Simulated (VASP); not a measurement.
# A VASP study of BiPO4 (r2SCAN): structure first, properties next

Aim: relax BiPO4, then compute properties on the relaxed cell. The steps: relaxing cell and atoms (r2SCAN), density, ELF and potential (r2SCAN), bands along the symmetry lines (r2SCAN), density of states (r2SCAN), field gradients at the nuclei (r2SCAN) and independent-particle dielectric function (r2SCAN). The start is a computed cell from the Materials Project.

Main program and level: VASP 6.6.1; r2SCAN; plane waves and PAW (Bi_d, P, O).

## 1. Starting point

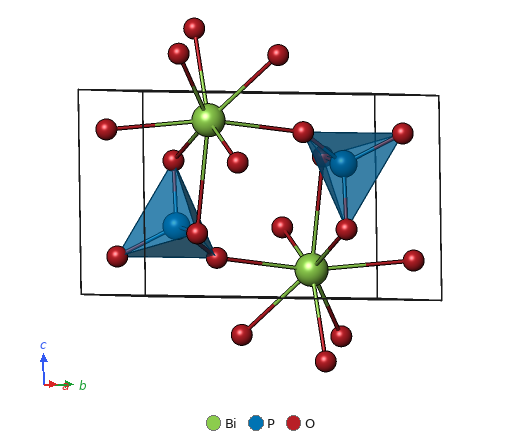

The cell as given, slightly off an axis (bismuth green, phosphorus blue, oxygen red). Some periodic images of atoms are drawn too.

Structure file:

```cif
data_structure
_symmetry_space_group_name_H-M 'P 1'
_symmetry_Int_Tables_number 1
_cell_length_a 4.7174
_cell_length_b 7.1671
_cell_length_c 4.7216
_cell_angle_alpha 90.000
_cell_angle_beta 95.398
_cell_angle_gamma 90.000
_cell_volume 158.93
loop_
_atom_site_label
_atom_site_type_symbol
_atom_site_fract_x
_atom_site_fract_y
_atom_site_fract_z
_atom_site_occupancy
Bi1 Bi 0.86634 0.25000 0.86382 1
Bi2 Bi 0.13366 0.75000 0.13618 1
P3 P 0.34565 0.25000 0.34166 1
P4 P 0.65435 0.75000 0.65834 1
O5 O 0.19261 0.41794 0.18850 1
O6 O 0.68701 0.75000 0.33889 1
O7 O 0.80739 0.91794 0.81150 1
O8 O 0.80739 0.58206 0.81150 1
O9 O 0.19261 0.08206 0.18850 1
O10 O 0.31299 0.25000 0.66111 1
O11 O 0.66555 0.25000 0.30919 1
O12 O 0.33445 0.75000 0.69081 1
```

## 2. Relaxing cell and atoms (r2SCAN)

The start need not lie at this functional's minimum. ISIF = 3 frees volume, shape and positions, and EDIFFG sets the threshold on forces and stress at which the search stops. r2SCAN adds the kinetic-energy density, costs more than a GGA and is run with LASPH.

INCAR

```
SYSTEM = BiPO4
PREC = Accurate
ENCUT = 520
EDIFF = 1E-06
NELM = 100
ISMEAR = 0
SIGMA = 0.05
LREAL = .FALSE.
ALGO = Normal
METAGGA = R2SCAN
LASPH = .TRUE.
NBANDS = 56
LORBIT = 11
LWAVE = .FALSE.
LCHARG = .FALSE.
KPAR = 8
IBRION = 2
NSW = 60
ISIF = 3
EDIFFG = -0.01
```

POSCAR

```
BiPO4
1.0
    4.7174358500      0.0000000000      0.0000000000
    0.0000000000      7.1670668400      0.0000000000
   -0.4441647008      0.0000000000      4.7006794502
Bi P O
2 2 8
Direct
    0.8663366200      0.2500000000      0.8638199300
    0.1336633800      0.7500000000      0.1361800700
    0.3456510900      0.2500000000      0.3416556400
    0.6543489100      0.7500000000      0.6583443600
    0.1926128000      0.4179364800      0.1884995200
    0.6870052300      0.7500000000      0.3388855600
    0.8073872000      0.9179364800      0.8115004800
    0.8073872000      0.5820635200      0.8115004800
    0.1926128000      0.0820635200      0.1884995200
    0.3129947700      0.2500000000      0.6611144400
    0.6655487200      0.2500000000      0.3091949700
    0.3344512800      0.7500000000      0.6908050300
```

KPOINTS

```
Automatic mesh
0
Gamma
5 3 5
0 0 0
```

PAW data sets: Bi_d, P and O (PBE family, release 64).

Started as:

```bash
$ mpirun -np 8 vasp_std
```

Output:

```text
[banner, memory and clock lines left out]
running    8 mpi-ranks, on    1 nodes
 distrk:  each k-point on    1 cores,    8 groups
 distr:  one band on    1 cores,    1 groups

 POSCAR found type information on POSCAR BiP O
 POSCAR found :  3 types and      12 ions
|                                                                             |
|           W    W    AA    RRRRR   N    N  II  N    N   GGGG   !!!           |
|           W    W   A  A   R    R  NN   N  II  NN   N  G    G  !!!           |
|           W    W  A    A  R    R  N N  N  II  N N  N  G       !!!           |
|           W WW W  AAAAAA  RRRRR   N  N N  II  N  N N  G  GGG   !            |
|           WW  WW  A    A  R   R   N   NN  II  N   NN  G    G                |
|           W    W  A    A  R    R  N    N  II  N    N   GGGG   !!!           |
|                                                                             |
|     For optimal performance we recommend to set                             |
|       NCORE = 2 up to number-of-cores-per-socket                            |
|     NCORE specifies how many cores store one orbital (NPAR=cpu/NCORE).      |
|     This setting can greatly improve the performance of VASP for DFT.       |
|     The default, NCORE=1 might be grossly inefficient on modern             |
|     multi-core architectures or massively parallel machines. Do your        |
|     Unfortunately you need to use the default for GW and RPA                |
|     calculations (for HF NCORE is supported but not extensively tested      |
|     yet).                                                                   |
|                                                                             |

|                                                                             |
|               ----> ADVICE to this user running VASP <----                  |
|                                                                             |
|     You enforced a specific xc type in the INCAR file but a different       |
|     [... a line on the potential file left out ...]
|     I HOPE YOU KNOW WHAT YOU ARE DOING!                                     |
|                                                                             |

 LDA part: xc-table for (None), standard interpolation
 POSCAR, INCAR and KPOINTS ok, starting setup
 FFT: planning ... GRIDC
 FFT: planning ... GRID_SOFT
 FFT: planning ... GRID
 WAVECAR not read
 entering main loop
       N       E                     dE             d eps       ncg     rms          rms(c)
DAV:   1     0.955738500137E+03    0.95574E+03   -0.45386E+04  2912   0.180E+03
DAV:   2    -0.792859577572E+02   -0.10350E+04   -0.98710E+03  3216   0.505E+02
DAV:   3    -0.237961244539E+03   -0.15868E+03   -0.15554E+03  3248   0.207E+02
DAV:   4    -0.246409405837E+03   -0.84482E+01   -0.83643E+01  3584   0.503E+01
DAV:   5    -0.246747688098E+03   -0.33828E+00   -0.33788E+00  4088   0.103E+01    0.344E+01
DAV:   6    -0.207262093588E+03    0.39486E+02   -0.26567E+01  4208   0.432E+01    0.181E+01
DAV:   7    -0.207928555370E+03   -0.66646E+00   -0.75745E+00  4128   0.155E+01    0.522E+00
DAV:   8    -0.208022492503E+03   -0.93937E-01   -0.11078E+00  3616   0.712E+00    0.262E+00
DAV:   9    -0.208053030923E+03   -0.30538E-01   -0.18038E-01  3856   0.283E+00    0.551E-01
DAV:  10    -0.208056277481E+03   -0.32466E-02   -0.21580E-02  3448   0.744E-01    0.380E-01
DAV:  11    -0.208056924290E+03   -0.64681E-03   -0.62741E-03  4216   0.564E-01    0.122E-01
DAV:  12    -0.208056826630E+03    0.97660E-04   -0.15407E-03  4136   0.291E-01    0.121E-01
DAV:  13    -0.208056861794E+03   -0.35165E-04   -0.22000E-04  3864   0.102E-01    0.180E-02
DAV:  14    -0.208056862755E+03   -0.96036E-06   -0.21759E-05  3808   0.253E-02    0.174E-02
DAV:  15    -0.208056863361E+03   -0.60571E-06   -0.51812E-06  2920   0.137E-02
   1 F= -.20805686E+03 E0= -.20805686E+03  d E =-.208057E+03
 curvature:   0.00 expect dE= 0.000E+00 dE for cont linesearch  0.000E+00
 trial: gam= 0.00000 g(F)=  0.649E-03 g(S)=  0.112E-01 ort = 0.000E+00 (trialstep = 0.100E+01)
 search vector abs. value=  0.118E-01
 bond charge predicted
       N       E                     dE             d eps       ncg     rms          rms(c)
DAV:   1    -0.208134006955E+03   -0.77144E-01   -0.24198E+00  4096   0.130E+01    0.207E+00
DAV:   2    -0.208064761523E+03    0.69245E-01   -0.23347E-01  3304   0.323E+00    0.604E-01
DAV:   3    -0.208057168297E+03    0.75932E-02   -0.31283E-02  4120   0.159E+00    0.194E-01
DAV:   4    -0.208056635459E+03    0.53284E-03   -0.51218E-03  4312   0.639E-01    0.746E-02
DAV:   5    -0.208056684119E+03   -0.48660E-04   -0.68658E-04  3360   0.136E-01    0.347E-02
DAV:   6    -0.208056694632E+03   -0.10513E-04   -0.86710E-05  3872   0.723E-02    0.157E-02
DAV:   7    -0.208056695867E+03   -0.12354E-05   -0.11885E-05  3528   0.185E-02    0.943E-03
DAV:   8    -0.208056696129E+03   -0.26151E-06   -0.11121E-06  2064   0.886E-03
   2 F= -.20805670E+03 E0= -.20805670E+03  d E =0.167232E-03
[... from here on, the cycles between the ionic steps are left out ...]
   3 F= -.20805983E+03 E0= -.20805983E+03  d E =-.296587E-02
   4 F= -.20806001E+03 E0= -.20806001E+03  d E =-.180711E-03
   5 F= -.20806083E+03 E0= -.20806083E+03  d E =-.999414E-03
   6 F= -.20806083E+03 E0= -.20806083E+03  d E =0.343195E-05
   7 F= -.20806091E+03 E0= -.20806091E+03  d E =-.812208E-04
   8 F= -.20806106E+03 E0= -.20806106E+03  d E =-.148412E-03
   9 F= -.20806124E+03 E0= -.20806124E+03  d E =-.325343E-03
  10 F= -.20806134E+03 E0= -.20806134E+03  d E =-.100127E-03
  11 F= -.20806135E+03 E0= -.20806135E+03  d E =-.110142E-03
  12 F= -.20806140E+03 E0= -.20806140E+03  d E =-.528397E-04
  13 F= -.20806142E+03 E0= -.20806142E+03  d E =-.787644E-04
  14 F= -.20806146E+03 E0= -.20806146E+03  d E =-.329146E-04
  15 F= -.20806148E+03 E0= -.20806148E+03  d E =-.569940E-04
  16 F= -.20806152E+03 E0= -.20806152E+03  d E =-.358669E-04
  17 F= -.20806154E+03 E0= -.20806154E+03  d E =-.626432E-04
  18 F= -.20806157E+03 E0= -.20806157E+03  d E =-.249102E-04
  19 F= -.20806159E+03 E0= -.20806159E+03  d E =-.448555E-04
 curvature:  -2.10 expect dE=-0.259E-03 dE for cont linesearch -0.202E-05
 trial: gam= 0.41610 g(F)=  0.890E-04 g(S)=  0.344E-04 ort = 0.233E-04 (trialstep = 0.390E+00)
 search vector abs. value=  0.241E-03
 bond charge predicted
       N       E                     dE             d eps       ncg     rms          rms(c)
DAV:   1    -0.208061612696E+03   -0.23954E-04   -0.99245E-03  2976   0.494E-01    0.355E-02
DAV:   2    -0.208061629854E+03   -0.17158E-04   -0.26210E-04  3584   0.923E-02    0.118E-02
DAV:   3    -0.208061628546E+03    0.13075E-05   -0.13051E-05  3832   0.224E-02    0.661E-03
DAV:   4    -0.208061628020E+03    0.52584E-06   -0.14850E-06  2080   0.112E-02
  20 F= -.20806163E+03 E0= -.20806163E+03  d E =-.394102E-04
 trial-energy change:   -0.000039  1 .order   -0.000038   -0.000052   -0.000023
 step:   0.7106(harm=  0.7106)  dis= 0.00081  next Energy=  -208.061636 (dE=-0.473E-04)
 reached required accuracy - stopping structural energy minimisation
```

Wall time 9.6 min (8 MPI ranks of Intel Xeon 6975P-C (Granite Rapids), shared host); peak memory 3.4 GiB.

Lines that name or quote the potential files are left out of all logs, and their timing lines are given in words.

OUTCAR, selected parts (step 2):

```text
ion  position               nearest neighbor table
   1  0.866  0.250  0.864-  11 2.39   9 2.39   5 2.39  10 2.39   8 2.41   7 2.41  10 2.69  11 2.70
                             3 3.04   3 3.31
   2  0.134  0.750  0.136-  12 2.39   8 2.39   7 2.39   6 2.39   9 2.41   5 2.41   6 2.69  12 2.70
                             4 3.04   4 3.31
   3  0.346  0.250  0.342-  10 1.53  11 1.53   5 1.55   9 1.55   1 3.04   1 3.31
   4  0.654  0.750  0.658-   6 1.53  12 1.53   8 1.55   7 1.55   2 3.04   2 3.31
   5  0.193  0.418  0.188-   3 1.55   1 2.39   2 2.41
   6  0.687  0.750  0.339-   4 1.53   2 2.39   2 2.69
   7  0.807  0.918  0.812-   4 1.55   2 2.39   1 2.41
   8  0.807  0.582  0.812-   4 1.55   2 2.39   1 2.41
   9  0.193  0.082  0.188-   3 1.55   1 2.39   2 2.41
  10  0.313  0.250  0.661-   3 1.53   1 2.39   1 2.69
  11  0.666  0.250  0.309-   3 1.53   1 2.39   1 2.70
  12  0.334  0.750  0.691-   4 1.53   2 2.39   2 2.70

  LATTYP: Found a simple monoclinic cell.
 ALAT       =     4.7174358500
 B/A-ratio  =     1.5192717120
 C/A-ratio  =     1.0008863740
 COS(beta)  =    -0.0940704585

 Subroutine GETGRP returns: Found  4 space group operations
 (whereof  2 operations were pure point group operations)

The static configuration has the point symmetry S_2 .
 The point group associated with its full space group is C_2h.

 Found     26 irreducible k-points:

   k-points           NKPTS =     26   k-points in BZ     NKDIM =     26   number of bands    NBANDS=     56

   dimension x,y,z NGX =    36 NGY =   54 NGZ =   36
   dimension x,y,z NGXF=    72 NGYF=  108 NGZF=   72

   ENCUT  =  520.0 eV  38.22 Ry    6.18 a.u.   8.77 13.33  8.78*2*pi/ulx,y,z

   NELECT =      88.0000    total number of electrons

 k-points in reciprocal lattice and weights: Automatic mesh
   0.00000000  0.00000000  0.00000000       0.013
   0.20000000  0.00000000 -0.00000000       0.027
   0.40000000  0.00000000 -0.00000000       0.027
   0.00000000  0.33333333  0.00000000       0.027
   0.20000000  0.33333333 -0.00000000       0.053
   0.40000000  0.33333333 -0.00000000       0.053
   0.00000000  0.00000000  0.20000000       0.027
   0.20000000  0.00000000  0.20000000       0.027
   0.40000000  0.00000000  0.20000000       0.027
[...]
-0.40000000  0.33333333  0.40000000       0.053
  -0.20000000  0.33333333  0.40000000       0.053

 average (electrostatic) potential at core
       1-113.0076       2-113.0076       3 -88.2652       4 -88.2652       5 -74.0701
       6 -73.9247       7 -74.0701       8 -74.0701       9 -74.0701      10 -73.9247
      11 -73.9477      12 -73.9477

 E-fermi :   3.6755

 k-point     1 :       0.0000    0.0000    0.0000
  band No.  band energies     occupation
    ...
     40       1.9925      2.00000
     41       2.0861      2.00000
     42       2.3012      2.00000
     43       2.3756      2.00000
     44       2.5294      2.00000
     45       8.8812      0.00000
     46       9.7432      0.00000
     47       9.9363      0.00000
     48      10.0055      0.00000
     49      10.3540      0.00000
    ...

 k-point     2 :       0.2000    0.0000   -0.0000
  band No.  band energies     occupation
    ...
     40       1.8665      2.00000
     41       2.2845      2.00000
     42       2.3885      2.00000
     43       2.4003      2.00000
     44       2.6486      2.00000
     45       8.7020      0.00000
     46       9.3475      0.00000
     47       9.8607      0.00000
     48       9.8764      0.00000
     49      10.0507      0.00000
    ...

 k-point     3 :       0.4000    0.0000   -0.0000
  band No.  band energies     occupation
    ...
     40       2.1358      2.00000
     41       2.7918      2.00000
     42       2.8677      2.00000
     43       2.8730      2.00000
     44       3.0344      2.00000
     45       7.9959      0.00000
     46       8.6255      0.00000
     47       9.6109      0.00000
     48       9.6336      0.00000
     49      10.4314      0.00000
    ...

  Total        0.0591814     -0.0677391      0.0442685      0.0000000      0.0000000      0.0022324
  in kB        0.5910448     -0.6765103      0.4421093      0.0000000      0.0000000      0.0222949
  external PRESSURE =       0.1188812 kB  Pullay stress =       0.0000000 kB

  energy-cutoff  :      520.00
  volume of cell :      160.43
      direct lattice vectors                 reciprocal lattice vectors
     4.734426800  0.000000000  0.007984622     0.211185734  0.000000000  0.019613113
     0.000000000  7.186921506  0.000000000     0.000000000  0.139141634  0.000000000
    -0.437803661  0.000000000  4.714085284    -0.000357702  0.000000000  0.212097011

 POSITION                                       TOTAL-FORCE (eV/Angst)
 -----------------------------------------------------------------------------------
      3.72495      1.79673      4.08326        -0.006713     -0.000000     -0.006424
      0.57168      5.39019      0.63881         0.006713     -0.000000      0.006424
      1.48255      1.79673      1.61039        -0.000106     -0.000000      0.002168
      2.81407      5.39019      3.11168         0.000106     -0.000000     -0.002168
      0.82493      3.00105      0.89054        -0.004466     -0.001513     -0.001433
      3.10599      5.39019      1.60933        -0.001853     -0.000000     -0.002625
      3.47169      6.59451      3.83153         0.004466     -0.001513      0.001433
      3.47169      4.18587      3.83153         0.004466      0.001513      0.001433
      0.82493      0.59241      0.89054        -0.004466      0.001513     -0.001433
      1.19064      1.79673      3.11274         0.001853     -0.000000      0.002625
      3.00563      1.79673      1.45174         0.001461     -0.000000     -0.005401
      1.29100      5.39019      3.27033        -0.001461     -0.000000      0.005401
 -----------------------------------------------------------------------------------
    total drift:                                0.000000      0.000000     -0.000000

  FREE ENERGIE OF THE ION-ELECTRON SYSTEM (eV)
  ---------------------------------------------------
  free  energy   TOTEN  =      -208.0616280203 eV

  energy  without entropy=     -208.0616280203  energy(sigma->0) =     -208.06162802

 reached required accuracy - stopping structural energy minimisation

 total charge
# of ion       s       p       d       tot
------------------------------------------
    1        1.677   0.638  10.008  12.324
    2        1.677   0.638  10.008  12.324
    3        0.905   1.517   0.000   2.422
    4        0.905   1.517   0.000   2.422
    5        1.574   3.610   0.000   5.184
    6        1.577   3.594   0.000   5.171
    7        1.574   3.610   0.000   5.184
    8        1.574   3.610   0.000   5.184
    9        1.574   3.610   0.000   5.184
   10        1.577   3.594   0.000   5.171
   11        1.577   3.595   0.000   5.172
   12        1.577   3.595   0.000   5.172
--------------------------------------------------
tot         17.766  33.129  20.016  70.911

[... 3 further parts left out ...]
```

The gap is read on the k-mesh alone, so it is an upper bound where the band edges lie off the mesh. The PAW data sets were made with PBE, which is usual practice but a small mismatch for other functionals. The run keeps the 4 symmetry operations of its start, so it cannot find a distortion of lower symmetry.

Step by step:

```tsv
step	energy less that of the first step (eV)	largest force (eV/Å)	pressure (GPa)	volume (Å³)
1	0.0000	0.0493	0.94	158.93
2	0.0002	0.2193	-1.02	160.73
3	-0.0030	0.1145	-0.03	159.82
4	-0.0031	0.1338	-0.01	160.35
5	-0.0040	0.0375	-0.02	160.10
6	-0.0040	0.0906	0.08	160.11
7	-0.0040	0.0331	0.03	160.10
8	-0.0042	0.0245	0.03	160.14
9	-0.0044	0.0231	0.03	160.23
10	-0.0045	0.0177	-0.04	160.31
11	-0.0045	0.0315	-0.08	160.34
12	-0.0045	0.0185	-0.05	160.35
13	-0.0046	0.0308	-0.01	160.35
14	-0.0046	0.0172	0.01	160.35
15	-0.0046	0.0199	0.05	160.34
16	-0.0047	0.0108	0.03	160.36
17	-0.0047	0.0141	-0.01	160.40
18	-0.0047	0.0124	-0.02	160.41
19	-0.0047	0.0158	-0.02	160.44
20	-0.0048	0.0093	0.01	160.43
```

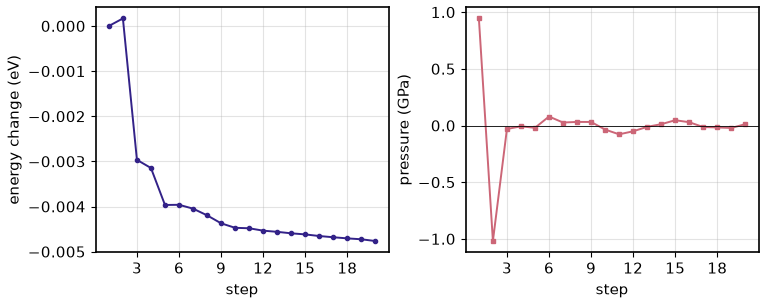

Energy and pressure along the relaxation.

```tsv
cell as run	before	after	change
a (Å)	4.717	4.734	+0.4 %
b (Å)	7.167	7.187	+0.3 %
c (Å)	4.722	4.734	+0.3 %
β (°)	95.40	95.21	-0.2 %
volume (Å³/atom)	13.24	13.37	+0.9 %
```

The atoms that moved most (Å, as changes of fractional coordinates times the final cell):

```tsv
atom	dx	dy	dz	length
O11	-0.010	0.000	-0.011	0.015
O12	0.010	0.000	0.011	0.015
O6	0.002	0.000	0.006	0.007
O10	-0.002	0.000	-0.006	0.007
P4	0.004	0.000	0.003	0.005
P3	-0.004	0.000	-0.003	0.005
O8	0.004	0.003	0.000	0.005
O7	0.004	-0.003	0.000	0.005
```

The relaxed structure:

```xyz
12
Lattice="4.7344 0.0000 0.0080 0.0000 7.1869 0.0000 -0.4378 0.0000 4.7141" Properties=species:S:1:pos:R:3 pbc="T T T"
Bi    3.7249    1.7967    4.0833
Bi    0.5717    5.3902    0.6388
P     1.4826    1.7967    1.6104
P     2.8141    5.3902    3.1117
O     0.8249    3.0011    0.8905
O     3.1060    5.3902    1.6093
O     3.4717    6.5945    3.8315
O     3.4717    4.1859    3.8315
O     0.8249    0.5924    0.8905
O     1.1906    1.7967    3.1127
O     3.0056    1.7967    1.4517
O     1.2910    5.3902    3.2703
```

A gap read on the k-mesh alone can miss the band edges.

This step gave:

- electrons: 88
- bands: 56
- irreducible k-points: 26
- symmetry operations: 4
- free energy (TOTEN): -208.0616 eV
- Fermi energy: 3.675 eV
- pressure: 0.01189 GPa
- metallic: no
- valence top at k: -0.4, 0.3333, 0.2
- conduction bottom at k: 0.4, 0, 0
- least direct gap at k: 0.4, 0.3333, 0
- SCF cycles over all ionic steps: 117
- gap on the k-mesh: 4.579 eV
- least direct gap on the k-mesh: 4.917 eV

It ends with a largest force of 0.009 eV/Å and a pressure of 0.01 GPa.

[end of part 1 of 5]

[Lines on the potential files, build, host, timing and source positions are cut from VASP's logs without a mark.]

[Logs are printed without paths, hosts, clocks, repeated set-up lines and the standing remarks that a program may print on its own settings, such as how far it seeks lower states.]

[Hosts, paths, dates, database ids (printed as entryN), source tags and the programs' standing remarks are cut or masked in the printed files.]

[A measured line is paired with the nearest computed mode of its activity, which favours agreement.]

[In band tables of VASP the shares of atoms and orbitals are scaled to a sum of 1 inside the atoms' spheres.]
